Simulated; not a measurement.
The compound is TaAgO3 (Pm-3m).

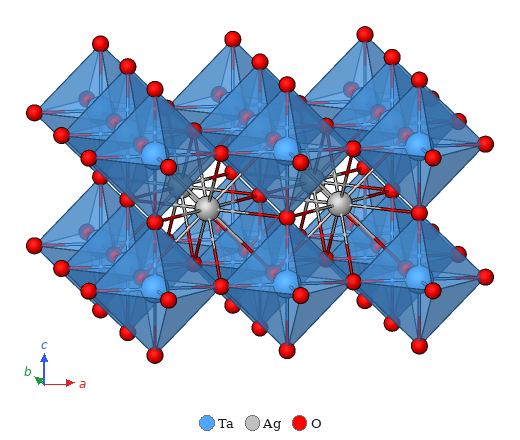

The structure (tantalum blue, silver light grey, oxygen red). 2×2×1 cells are drawn. Some periodic images of atoms are drawn too.

The structure is cubic, space group Pm-3m (No. 221). Conventional cell: a = 3.999 Å, b = 3.999 Å, c = 3.999 Å, α = 90.00°, β = 90.00°, γ = 90.00°. Ta has 6 O at 2.00 Å nearest. Nearest to Ag lie 12 O at 2.83 Å. O has 2 Ta at 2.00 Å nearest. Farther neighbours and most contacts between anions are not listed.

```xyz
5
Lattice="0.0000 -3.9994 0.0000 0.0000 0.0000 3.9994 -3.9994 0.0000 0.0000" Properties=species:S:1:pos:R:3 pbc="T T T"
Ta    0.0000    0.0000    0.0000
Ag   -1.9997   -1.9997    1.9997
O    -1.9997    0.0000    0.0000
O     0.0000    0.0000    1.9997
O     0.0000   -1.9997    0.0000
```

The cell and positions are those that the Materials Project relaxed with its own functionals (PBE, PBE+U or r2SCAN), kept fixed. The program's search for lower electronic states was switched off, so nothing shows that the state found is the lowest. Spin-orbit coupling is left out unless a run names it. PAW set soft_2, made with PBE.

A constrained-RPA run (non-magnetic LDA; Ag d + anion p, bands v14 to v1, 4×4×4 mesh, medium accuracy) builds 14 functions on bands 5.9 eV wide, with 28.0 electrons in the window. The bare on-site interaction is 18.8 eV and the bare J 0.72 eV.

Q: What U and J survive the screening?

On the Ag d shell, U = 6.23 eV (33 % of the bare value), U′ = 5.13 eV, J = 0.55 eV.

The parent state is non-magnetic and the interaction static (zero frequency); U depends on the window and the orbitals, so it belongs to this model alone. Spin-orbit coupling, which is strong for atoms this heavy, is left out. A window that holds the anion p bands defines a model with explicit ligands; its U belongs to that model and is not the U of DFT+U.

Run time: 3.2 min on 4 threads of Arm Neoverse V1, shared host (SCF and constrained RPA, LDA, TaAgO3, 5 atoms, k-mesh 6×6×6, cutoff 420 eV, screening k-mesh 4×4×4).

[Paths, hosts, dates, memory and timing lines, banners, echoed tables and standing remarks are left out of the program output.]

[Logs are printed without paths, hosts, clocks, repeated set-up lines and the standing remarks that a program may print on its own settings, such as how far it seeks lower states.]

[Runs of the session that timed out or met a known fault of the program may be left out.]

[Hosts, paths, dates, database ids (printed as entryN), source tags and the programs' standing remarks are cut or masked in the printed files.]
